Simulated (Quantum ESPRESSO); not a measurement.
# The C K edge of CSO: what the core hole does

CSO, monoclinic, space group Cm (No. 8), with a = 5.201 Å, b = 7.256 Å, c = 4.245 Å and β = 102.7°. The nearest neighbour of the absorbing C atom is O at 1.18 Å. Quantum ESPRESSO's XSpectra gave the spectrum, with LDA and dipole transitions into the empty bands. The lines are broadened by a Lorentzian of 0.4 eV half width that widens to 1.75 eV at 25 eV.

Both curves are for the same site and scaled to the same mean over the first 20 eV, so a change of the whole doesn't show. Each counts energy from its own lowest empty level, which the hole pulls down as well. On this axis features above it can thus move up, and out of the first few eV.

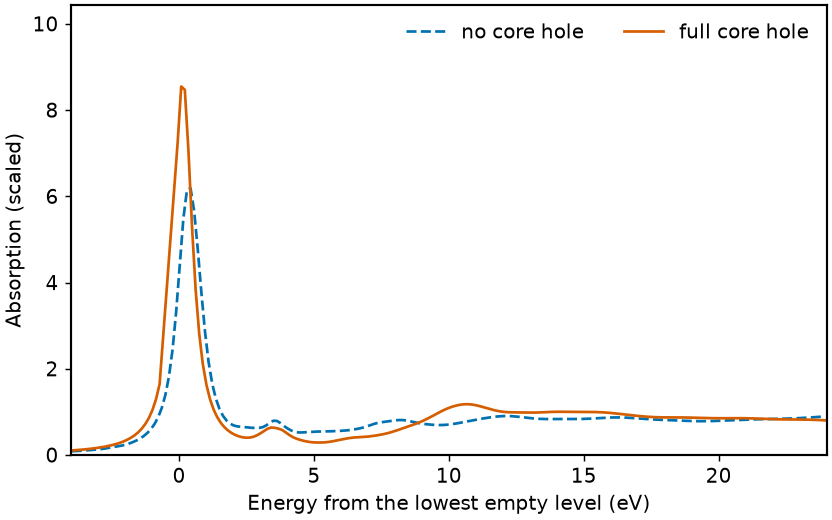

Point by point the curves differ by up to 42 % of the greatest height. A strong maximum moves from 0.4 to 0.1 eV and grows to 1.4 times its height. With holes 5.9 Å apart the shape may not be converged with the size of the cell. The run says nothing on whether this crystal structure is the stable one.

Values given without a source come from calculations.

What the underlying runs cost (LDA, CSO, cutoff 47 Ry), all on 4 MPI ranks of Intel Xeon Platinum 8375C at 2.90GHz (Ice Lake), shared host:

| program | run | atoms | k-mesh | core hole | wall time |
| --- | --- | --- | --- | --- | --- |
| Quantum ESPRESSO's pw.x | SCF | 3 | 7×7×7 | – | 18 s |
| Quantum ESPRESSO's xspectra.x | absorption spectrum | 3 | 6×6×6 | – | 96 s |
| Quantum ESPRESSO's pw.x | SCF | 9 | 3×3×3 | FCH | 28 s |
| Quantum ESPRESSO's xspectra.x | absorption spectrum | 9 | 4×4×4 | FCH | 3.2 min |

Each time is that of one step. Some steps read the files of earlier runs, which need not all be listed here.

[This study's Quantum ESPRESSO runs used version 7.5.]
